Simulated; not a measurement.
# Ru_Al in Al2O3 (R-3c), charge 0

How does the lattice of Al2O3 (R-3c) respond to Ru_Al at charge 0, and which states lie at the filling edge? The model is a cell of 80 host atoms with 1 Al taken out and 1 Ru put in.

Main program and level: unnamed code; plane-wave PAW DFT, PBEsol; relaxation and single points of a defect supercell.

## (1) Starting point

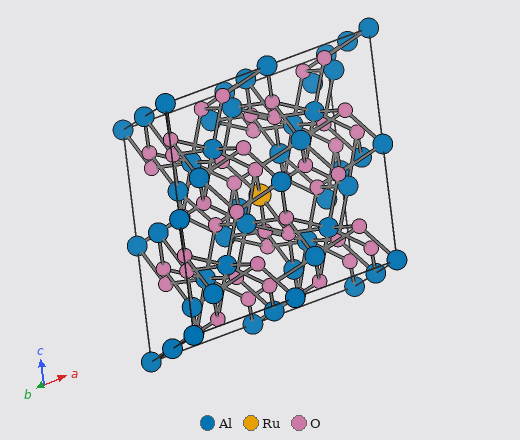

Start, viewed slightly off an axis; aluminium blue, ruthenium orange, oxygen pink. Bonds to atoms that aren't drawn are left out. Some periodic images of atoms are drawn too.

The cell holds 80 atoms: 31 Al, 1 Ru and 48 O. Its edges and angles: a = 10.278 Å, b = 10.278 Å, c = 10.278 Å, α = 55.3°, β = 55.3°, γ = 55.3°. It derives from Al2O3 (space group R-3c). Nearest the centre at fractional (0.426, 0.426, 0.426): Ru2 at 0.00 Å, O49 at 1.86 Å, O20 at 1.86 Å, O26 at 1.86 Å, O47 at 1.97 Å, O25 at 1.97 Å, O18 at 1.97 Å, Al1 at 2.66 Å.

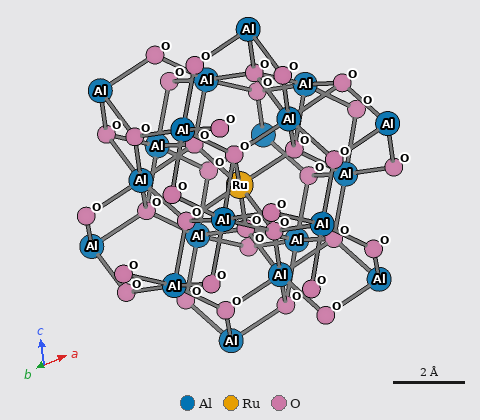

The atoms within 5 Å of the centre.

Screening for the image-charge correction: ε∞ = (3.29, 3.29, 3.26), ε0 = (9.66, 9.66, 11.75), from a response run on this crystal (DFPT, PBEsol) at that run's own cell.

The cell's shortest repeat is 9.5 Å.

The run is spin-polarised, with the moment locked to 3 μB.

## (2) Relaxation, PBEsol

Each atom starts 0.05 Å or so off its site in a random direction: a symmetric start keeps its symmetry, and would miss off-centre moves and Jahn–Teller distortions. Forces are taken at one point at (¼, ¼, ¼). The moment is locked at 3 μB to get this spin state; other moments, where tried, are runs of their own.

q0_M3.relax/input.yaml reads:

```yaml
crystal:
  lattice:
    - [4.77330533, 2.75586912, 8.67524507]
    - [-4.77330533, 2.75586912, 8.67524507]
    - [0.0, -5.51173823, 8.67524507]
  atoms:
    - { symbol: Al, position: [0.3239766, 0.3239766, 0.3239766] }
    - { symbol: Ru, position: [0.4260234, 0.4260234, 0.4260234], spin: 3.0 }
    - { symbol: Al, position: [0.0739766, 0.0739766, 0.0739766] }
    - { symbol: Al, position: [0.1760234, 0.1760234, 0.1760234] }
    - { symbol: O, position: [0.22208415, 0.02791585, 0.375] }
    - { symbol: O, position: [0.47208415, 0.125, 0.27791585] }
    - { symbol: O, position: [0.02791585, 0.375, 0.22208415] }
    - { symbol: O, position: [0.375, 0.22208415, 0.02791585] }
    - { symbol: O, position: [0.125, 0.27791585, 0.47208415] }
    - { symbol: O, position: [0.27791585, 0.47208415, 0.125] }
    - { symbol: Al, position: [0.3239766, 0.3239766, 0.8239766] }
    - { symbol: Al, position: [0.4260234, 0.4260234, 0.9260234] }
    - { symbol: Al, position: [0.0739766, 0.0739766, 0.5739766] }
    - { symbol: Al, position: [0.1760234, 0.1760234, 0.6760234] }
    - { symbol: O, position: [0.22208415, 0.02791585, 0.875] }
    - { symbol: O, position: [0.47208415, 0.125, 0.77791585] }
    - { symbol: O, position: [0.02791585, 0.375, 0.72208415] }
    - { symbol: O, position: [0.375, 0.22208415, 0.52791585] }
    - { symbol: O, position: [0.125, 0.27791585, 0.97208415] }
    - { symbol: O, position: [0.27791585, 0.47208415, 0.625] }
    - { symbol: Al, position: [0.3239766, 0.8239766, 0.3239766] }
    - { symbol: Al, position: [0.4260234, 0.9260234, 0.4260234] }
    - { symbol: Al, position: [0.0739766, 0.5739766, 0.0739766] }
    - { symbol: Al, position: [0.1760234, 0.6760234, 0.1760234] }
    - { symbol: O, position: [0.22208415, 0.52791585, 0.375] }
    - { symbol: O, position: [0.47208415, 0.625, 0.27791585] }
    - { symbol: O, position: [0.02791585, 0.875, 0.22208415] }
    - { symbol: O, position: [0.375, 0.72208415, 0.02791585] }
    - { symbol: O, position: [0.125, 0.77791585, 0.47208415] }
    - { symbol: O, position: [0.27791585, 0.97208415, 0.125] }
    - { symbol: Al, position: [0.3239766, 0.8239766, 0.8239766] }
    - { symbol: Al, position: [0.4260234, 0.9260234, 0.9260234] }
    - { symbol: Al, position: [0.0739766, 0.5739766, 0.5739766] }
    - { symbol: Al, position: [0.1760234, 0.6760234, 0.6760234] }
    - { symbol: O, position: [0.22208415, 0.52791585, 0.875] }
    - { symbol: O, position: [0.47208415, 0.625, 0.77791585] }
    - { symbol: O, position: [0.02791585, 0.875, 0.72208415] }
    - { symbol: O, position: [0.375, 0.72208415, 0.52791585] }
    - { symbol: O, position: [0.125, 0.77791585, 0.97208415] }
    - { symbol: O, position: [0.27791585, 0.97208415, 0.625] }
    - { symbol: Al, position: [0.8239766, 0.3239766, 0.3239766] }
    - { symbol: Al, position: [0.9260234, 0.4260234, 0.4260234] }
    - { symbol: Al, position: [0.5739766, 0.0739766, 0.0739766] }
    - { symbol: Al, position: [0.6760234, 0.1760234, 0.1760234] }
    - { symbol: O, position: [0.72208415, 0.02791585, 0.375] }
    - { symbol: O, position: [0.97208415, 0.125, 0.27791585] }
    - { symbol: O, position: [0.52791585, 0.375, 0.22208415] }
    - { symbol: O, position: [0.875, 0.22208415, 0.02791585] }
    - { symbol: O, position: [0.625, 0.27791585, 0.47208415] }
    - { symbol: O, position: [0.77791585, 0.47208415, 0.125] }
    - { symbol: Al, position: [0.8239766, 0.3239766, 0.8239766] }
    - { symbol: Al, position: [0.9260234, 0.4260234, 0.9260234] }
    - { symbol: Al, position: [0.5739766, 0.0739766, 0.5739766] }
    - { symbol: Al, position: [0.6760234, 0.1760234, 0.6760234] }
    - { symbol: O, position: [0.72208415, 0.02791585, 0.875] }
    - { symbol: O, position: [0.97208415, 0.125, 0.77791585] }
    - { symbol: O, position: [0.52791585, 0.375, 0.72208415] }
    - { symbol: O, position: [0.875, 0.22208415, 0.52791585] }
    - { symbol: O, position: [0.625, 0.27791585, 0.97208415] }
    - { symbol: O, position: [0.77791585, 0.47208415, 0.625] }
    - { symbol: Al, position: [0.8239766, 0.8239766, 0.3239766] }
    - { symbol: Al, position: [0.9260234, 0.9260234, 0.4260234] }
    - { symbol: Al, position: [0.5739766, 0.5739766, 0.0739766] }
    - { symbol: Al, position: [0.6760234, 0.6760234, 0.1760234] }
    - { symbol: O, position: [0.72208415, 0.52791585, 0.375] }
    - { symbol: O, position: [0.97208415, 0.625, 0.27791585] }
    - { symbol: O, position: [0.52791585, 0.875, 0.22208415] }
    - { symbol: O, position: [0.875, 0.72208415, 0.02791585] }
    - { symbol: O, position: [0.625, 0.77791585, 0.47208415] }
    - { symbol: O, position: [0.77791585, 0.97208415, 0.125] }
    - { symbol: Al, position: [0.8239766, 0.8239766, 0.8239766] }
    - { symbol: Al, position: [0.9260234, 0.9260234, 0.9260234] }
    - { symbol: Al, position: [0.5739766, 0.5739766, 0.5739766] }
    - { symbol: Al, position: [0.6760234, 0.6760234, 0.6760234] }
    - { symbol: O, position: [0.72208415, 0.52791585, 0.875] }
    - { symbol: O, position: [0.97208415, 0.625, 0.77791585] }
    - { symbol: O, position: [0.52791585, 0.875, 0.72208415] }
    - { symbol: O, position: [0.875, 0.72208415, 0.52791585] }
    - { symbol: O, position: [0.625, 0.77791585, 0.97208415] }
    - { symbol: O, position: [0.77791585, 0.97208415, 0.625] }
  host:
    repeats: [2, 2, 2]
    atoms:
      - { symbol: Al, position: [0.6479532, 0.6479532, 0.6479532] }
      - { symbol: Al, position: [0.8520468, 0.8520468, 0.8520468] }
      # ... 8 more atoms of the perfect host
basis:
  ecutwfc: 420
  xc_grid: 2
hamiltonian:
  xc: pbesol
  pseudopotentials: { kind: paw, paw: { folder: soft_1 }, xc_functional: pbe }
kpoints:
  mp_grid: { grid: [1, 1, 1], shift: [0.25, 0.25, 0.25] }
magnetization:
  spin_polarized: true
  initial_magnetization: 3
  spin_locking: { lock_magnetization: hard }
scf:
  occupations: { method: fixed }
  max_iter: 60
output:
  forces: true
  charged_corrections:
    epsilon: [3.29, 3.29, 3.26]
    static_epsilon: [9.66, 9.66, 11.75]
    defect_position: [0.426023, 0.426023, 0.426023]
relax:
  f_tol: 0.02
  max_steps: 80
  random_displacement: { amplitude: 0.05, seed: 9179 }
checkpoint:
  write: "../q0_M3.relax.run"
  compress: false
  write_wavefunctions: true
  write_every: 100000
```

The run is started by

```
$ dft run input.yaml --threads 4 --pin off --max-ram 15073MiB --backend cpu --events-out ev --progress --plain --runs-dir out
```

Numbers of over 12 decimals in the logs are rounded to 6 here.

The program printed:

```text
[... repeated set-up lines and file paths are left out, and long positions are rounded to six places ...]
Engine: dft, aarch64-unknown-linux-gnu
Pseudopotentials: kind: paw
Pseudopotential: Al, paw, valence charge 3, recommended cutoff 420 eV (normal), soft_1/Al.paw
Pseudopotential: Ru, paw, valence charge 16, recommended cutoff 420 eV (normal), soft_1/Ru.paw
Pseudopotential: O, paw, valence charge 6, recommended cutoff 420 eV (normal), soft_1/O.paw
Functional definition: PBEsol
  exchange = pbesol_x
  correlation = pbesol_c
Crystal: 80 atoms, lattice volume = 684.717 Å³
Basis set: ecut = 420 eV, 13355 PW (Γ), exchange–correlation on 144×144×144 points (8 copies of the dense FFT grid, shifted against one another)
Bands: 280, of which v1, the nominal top of the filled ones, is band 199 counted from 1 (198 counted from 0)
Symmetry: 1 space group operations
k-points: 1
Non-local potential: Al, projectors of the file, l = 0: 2, l = 1: 2, l = 2: 1
Non-local potential: Ru, projectors of the file, l = 0: 3, l = 1: 2, l = 2: 2, l = 3: 1
Non-local potential: O, projectors of the file, l = 0: 2, l = 1: 2, l = 2: 1
PAW form: soft (Blöchl's): semilocal exchange-correlation on the pseudo side does not see the compensation charge
PAW frozen core: Al, regenerated for the run's functional, and the local potential with it (the file was generated under x = pbe(κ = 0.804, μ = 0.219515), c = pbe(β = 0.066725))
PAW frozen core: Ru, regenerated for the run's functional, and the local potential with it (the file was generated under x = pbe(κ = 0.804, μ = 0.219515), c = pbe(β = 0.066725))
PAW frozen core: O, regenerated for the run's functional, and the local potential with it (the file was generated under x = pbe(κ = 0.804, μ = 0.219515), c = pbe(β = 0.066725))
PAW one-centre angular grid: Al, 110 points (default); XC on 64 Gauss nodes
PAW one-centre angular grid: Ru, 590 points (default); XC on 64 Gauss nodes
PAW one-centre angular grid: O, 110 points (default); XC on 64 Gauss nodes
Initial density: superposition of atomic densities (chi_scale 0.1, normalization cell, long waves kept (reshape's long-wave potential 0.26 eV rms))
Starting moments: Σ|m| = 3 μB on 1 of 80 sites
Initial wavefunctions: pseudopotential atomic-orbital guess
Functional: x = pbesol(κ = 0.804, μ = 0.123457), c = pbesol(β = 0.046)
SCF iter   1: F=—  HF=-49135.621531 eV  |F-HF|=—  |Δ(HF+E_count)|=         —  Δρ=6.00e-2 (↑5.96e-2 ↓6.00e-2)  dr2=9.03e1  dr2_m=9.34e-1  M=3.000 μB ∫|m|=3.050 μB  β_m=0.30  ethr=3.10e-3  ⟨swp⟩=5.0  Hψ=1691  notcnv=0  defer=156
preconditioner: auto → Resta (q_TF=auto, 2.491 Å⁻¹)  ε∞=3.4  [insulator: Δε(μ)=0.056 eV  Ē_g=17.995 eV  n_scr=174 (ndim 8)  ℏωp=28.0 eV  f_vac=0.000  ε∞_Penn≈3.4]
spin=Collinear: Resta preconditioning applied to the charge; magnetization (m = ρ↑ − ρ↓) channel mixes plain (no charge-response kernel on spin).
SCF iter   2: F=—  HF=-49116.633737 eV  |F-HF|=—  |Δ(HF+E_count)|=    1.90e1  Δρ=3.12e-2 (↑3.09e-2 ↓3.12e-2)  dr2=2.40e1  dr2_m=5.75e-1  M=3.000 μB ∫|m|=3.009 μB  β_m=0.44  ethr=3.10e-3  ⟨swp⟩=2.5  Hψ=935  notcnv=0  defer=158
SCF iter   3: F=—  HF=-49110.873207 eV  |F-HF|=—  |Δ(HF+E_count)|=    5.76e0  Δρ=2.08e-2 (↑2.08e-2 ↓1.71e-2)  dr2=4.15e0  dr2_m=5.19e-1  M=3.000 μB ∫|m|=3.019 μB  β_m=0.46  ethr=3.10e-3  ⟨swp⟩=3.0  Hψ=812  notcnv=0  defer=158
SCF iter   4: F=—  HF=-49110.251059 eV  |F-HF|=—  |Δ(HF+E_count)|=   6.22e-1  Δρ=1.01e-2 (↑1.01e-2 ↓8.42e-3)  dr2=9.83e-1  dr2_m=1.06e-1  M=3.000 μB ∫|m|=3.036 μB  β_m=0.54  ethr=1.04e-3  ⟨swp⟩=2.0  Hψ=979  notcnv=0  defer=156
SCF iter   5: F=—  HF=-49110.151286 eV  |F-HF|=—  |Δ(HF+E_count)|=   9.98e-2  Δρ=9.34e-3 (↑9.34e-3 ↓2.27e-3)  dr2=3.50e-1  dr2_m=1.21e-1  M=3.000 μB ∫|m|=3.030 μB  β_m=0.47  ethr=2.47e-4  ⟨swp⟩=2.5  Hψ=807  notcnv=0  defer=159
SCF iter   6: F=—  HF=-49110.142830 eV  |F-HF|=—  |Δ(HF+E_count)|=   8.46e-3  Δρ=3.23e-3 (↑3.23e-3 ↓1.33e-3)  dr2=3.75e-2  dr2_m=1.91e-2  M=3.000 μB ∫|m|=3.048 μB  β_m=0.55  ethr=8.81e-5  ⟨swp⟩=2.0  Hψ=611  notcnv=0  defer=159
SCF iter   7: F=—  HF=-49110.144783 eV  |F-HF|=—  |Δ(HF+E_count)|=   1.95e-3  Δρ=1.50e-3 (↑1.50e-3 ↓1.26e-3)  dr2=1.03e-2  dr2_m=6.60e-3  M=3.000 μB ∫|m|=3.043 μB  β_m=0.77  ethr=9.45e-6  ⟨swp⟩=2.5  Hψ=892  notcnv=0  defer=159
SCF iter   8: F=—  HF=-49110.149966 eV  |F-HF|=—  |Δ(HF+E_count)|=   5.18e-3  Δρ=2.30e-3 (↑2.30e-3 ↓9.85e-4)  dr2=1.81e-2  dr2_m=9.98e-3  M=3.000 μB ∫|m|=3.032 μB  β_m=0.89  ethr=2.59e-6  ⟨swp⟩=3.0  Hψ=815  notcnv=0  defer=159
SCF iter   9: F=—  HF=-49110.152848 eV  |F-HF|=—  |Δ(HF+E_count)|=   2.88e-3  Δρ=2.59e-3 (↑2.59e-3 ↓9.93e-4)  dr2=2.72e-2  dr2_m=1.07e-2  M=3.000 μB ∫|m|=3.031 μB  β_m=0.72  ethr=2.59e-6  ⟨swp⟩=3.0  Hψ=896  notcnv=0  defer=159
SCF iter  10: F=—  HF=-49110.150670 eV  |F-HF|=—  |Δ(HF+E_count)|=   2.18e-3  Δρ=1.46e-3 (↑1.46e-3 ↓3.43e-4)  dr2=7.66e-3  dr2_m=3.40e-3  M=3.000 μB ∫|m|=3.032 μB  β_m=0.68  ethr=2.59e-6  ⟨swp⟩=2.0  Hψ=808  notcnv=0  defer=159
SCF iter  11: F=—  HF=-49110.150425 eV  |F-HF|=—  |Δ(HF+E_count)|=   2.45e-4  Δρ=2.99e-4 (↑2.99e-4 ↓1.61e-4)  dr2=3.34e-4  dr2_m=1.90e-4  M=3.000 μB ∫|m|=3.034 μB  β_m=0.84  ethr=1.93e-6  ⟨swp⟩=2.0  Hψ=882  notcnv=0  defer=156
[...]
greatest PAW one-centre occupation: 1.000 electrons in one spin orbital (limit 2), on the Ru atom at site 1 (counted from 0), in its partial waves of l = 1
relax step   1: F+E_penalty+E_count = -49110.15040020 eV  Δ(F+E_penalty+E_count) = +0.000e0 eV  max|allowed force component| = 4.204e0 eV/Å  Δτ_max = 0.0000 Å  (15 SCF iters, dr2 threshold 1.00e-5 eV, accepted)
[...]
relax step   2: F+E_penalty+E_count = -49112.84215553 eV  Δ(F+E_penalty+E_count) = -2.692e0 eV  max|allowed force component| = 1.441e0 eV/Å  Δτ_max = 0.1334 Å  (8 SCF iters, dr2 threshold 1.00e-4 eV, accepted)
relax step   3: F+E_penalty+E_count = -49113.34554553 eV  Δ(F+E_penalty+E_count) = -5.034e-1 eV  max|allowed force component| = 1.280e0 eV/Å  Δτ_max = 0.2000 Å  (8 SCF iters, dr2 threshold 1.00e-4 eV, accepted)
relax step   4: F+E_penalty+E_count = -49113.74581741 eV  Δ(F+E_penalty+E_count) = -4.003e-1 eV  max|allowed force component| = 3.307e-1 eV/Å  Δτ_max = 0.1033 Å  (10 SCF iters, dr2 threshold 1.00e-4 eV, accepted)
relax step   5: F+E_penalty+E_count = -49113.75371555 eV  Δ(F+E_penalty+E_count) = -7.898e-3 eV  max|allowed force component| = 6.059e-1 eV/Å  Δτ_max = 0.0920 Å  (10 SCF iters, dr2 threshold 7.31e-6 eV, accepted)
relax step   6: F+E_penalty+E_count = -49113.64561231 eV  Δ(F+E_penalty+E_count) = +1.081e-1 eV  max|allowed force component| = 8.071e-1 eV/Å  Δτ_max = 0.1758 Å  (11 SCF iters, dr2 threshold 2.45e-5 eV, rejected (line search))
relax step   7: F+E_penalty+E_count = -49113.78900307 eV  Δ(F+E_penalty+E_count) = -3.529e-2 eV  max|allowed force component| = 1.984e-1 eV/Å  Δτ_max = 0.0476 Å  (12 SCF iters, accepted)
relax step   8: F+E_penalty+E_count = -49113.79154217 eV  Δ(F+E_penalty+E_count) = -2.539e-3 eV  max|allowed force component| = 6.772e-2 eV/Å  Δτ_max = 0.0100 Å  (5 SCF iters, dr2 threshold 4.22e-6 eV, accepted)
relax step   9: F+E_penalty+E_count = -49113.79069912 eV  Δ(F+E_penalty+E_count) = +8.430e-4 eV  max|allowed force component| = 8.550e-2 eV/Å  Δτ_max = 0.0161 Å  (10 SCF iters, dr2 threshold 4.92e-7 eV, rejected (line search))
[...]
relax step  10: F+E_penalty+E_count = -49113.79232403 eV  Δ(F+E_penalty+E_count) = -7.819e-4 eV  max|allowed force component| = 1.095e-2 eV/Å  Δτ_max = 0.0051 Å  (11 SCF iters, accepted)
NSCF: frozen V_eff on 1 k-points
the band table was solved once a step of the walk had ended and its energy, with any forces and stress, was formed, with the checks that follow a solve (2874 applications of the Hamiltonian). They found nothing against the state; [...]
SCF converged after 11 iterations
Stability checked in part: among states of this total moment the steps that led to this state did not find it unstable. No probe was made; neither looks for a lower state of another moment (fixed_total_moment; see scf.lower_state_search)
Magnetization: 3.0000 μB (200.0000 up, 197.0000 down)
Absolute magnetization: 3.0426 μB (∫|ρ↑−ρ↓|, with the PAW one-centre terms)
Spin contamination: 0.0068 ħ² per cell (⟨S²⟩ above its minimum at these occupations)
Per-site moments (μB) at R_I (Å): [(8.374167429314358e-5, 0.762078), (1.689843, 0.816866), (8.872744801232981e-5, 0.766375), [... 77 left out ...]
Free energy (F): -49113.792324 eV
Harris-Foulkes:  -49113.792324 eV  (|F-HF|=1.62e-9)
Internal energy: -49113.792324 eV  (E = F + TS)
E sigma→0 (E₀):  -49113.792324 eV
Fermi energy:    10.989476 (↑ 11.534552, ↓ 10.245749) eV
--- Per-component energies (eV) ---
  E_band       = 277.942148
  E_kinetic    = 9534.376076
  E_local      = -18144.846052  (includes V_loc(G=0)·N_el)
  E_nonlocal   = 3240.789570
  E_hartree    = 6879.186354
  E_xc         = -4810.112247
  E_vxc        = -5597.354938  (∫ρ·V_xc dr)
  E_paw        = -25165.945167  (= ΣΔE_a)
  E_vpaw       = -2513.433256  (= ΣTr[D̂ρ^β])
  E_aug_tail   = 0.038804  (compensation charges beyond the density's cutoff)
  E_ewald      = -20649.820088
  E_core_change = 2.540427  (= ΣΔE_core)
  E_smearing   = -0.000000  (= −TS)
  E_closure    = 0.000000  (closes the sum)
  Σ components = -49113.792324   (vs F -49113.792324, Δ=0.00e0)
--- Forces (eV/Å), atoms counted from 1 ---
  atom   1  Al    -0.00082927    -0.00638824     0.00645371
  atom   2  Ru    -0.00683246     0.00204900    -0.00299766
  [... 15 atoms left out ...]
  atom  18  O      0.00310529     0.00113494     0.00192364
  [... 1 atom left out ...]
  atom  20  O     -0.00163990    -0.00490876    -0.00103302
  [... 4 atoms left out ...]
  atom  25  O      0.00265841     0.00104989    -0.00070187
  atom  26  O     -0.00524558     0.00751988     0.00256024
  [... 20 atoms left out ...]
  atom  47  O      0.00416526     0.00097168    -0.00415691
  [... 1 atom left out ...]
  atom  49  O      0.00887220    -0.00487767     0.00383848
  [... 3 atoms left out ...]
  atom  53  Al    -0.01095236    -0.00100049    -0.00301382
  [... 9 atoms left out ...]
  atom  63  Al     0.00115604     0.00378892    -0.00548232
  [... 17 atoms left out ...]
  max |Σ_I F_I| component: 6.36e-6 eV/Å
--- Band table (eV) ---
  k-point 0 ↑: bands = ["-63.6965", "-34.2181", "-33.7804", "-33.4407", [... 272 left out ...] "20.8139", "20.9597", "20.9723", "20.9786"]
  k-point 0 ↓: bands = ["-61.9955", "-32.2884", "-32.1671", "-31.6645", [... 272 left out ...] "20.8494", "20.9754", "20.9913", "20.9992"]
--- Relaxed structure (10 steps of the walk, 8 accepted, 0 SCFs on fresh bases) ---
  F+E_penalty+E_count = -49113.79232403 eV   max|allowed force component| = 1.095e-2 eV/Å
  atoms:
    - { symbol: Al, position: [0.324027, 0.318909, 0.326265] }
    - { symbol: Ru, position: [0.425312, 0.432638, 0.426691] }
    [... 15 atoms left out ...]
    - { symbol: O, position: [0.375765, 0.199076, 0.529859] }
    [... 1 atom left out ...]
    - { symbol: O, position: [0.264205, 0.470280, 0.643783] }
    [... 4 atoms left out ...]
    - { symbol: O, position: [0.211902, 0.527947, 0.380004] }
    - { symbol: O, position: [0.476218, 0.651394, 0.252879] }
    [... 20 atoms left out ...]
    - { symbol: O, position: [0.531164, 0.374528, 0.214435] }
    [... 1 atom left out ...]
    - { symbol: O, position: [0.637524, 0.266294, 0.475728] }
    [... 3 atoms left out ...]
    - { symbol: Al, position: [0.573333, 0.070286, 0.575343] }
    [... 9 atoms left out ...]
    - { symbol: Al, position: [0.575976, 0.577263, 0.069242] }
    [... 17 atoms left out ...]
```

Elapsed: 3.2 min, on 4 threads of Arm Neoverse V2, shared host; peak memory 2.4 GiB.

[end of part 1 of 2]

[Logs are printed without paths, hosts, clocks, repeated set-up lines and the standing remarks that a program may print on its own settings, such as how far it seeks lower states.]

[Hosts, paths, dates, database ids (printed as entryN), source tags and the programs' standing remarks are cut or masked in the printed files.]

[A defect's name tells the site on which it was built; relaxed atoms can leave that site.]

[For some hosts the program warned that the k-mesh of the response run may be too coarse for force constants and the static dielectric constant; such warnings are not shown here.]
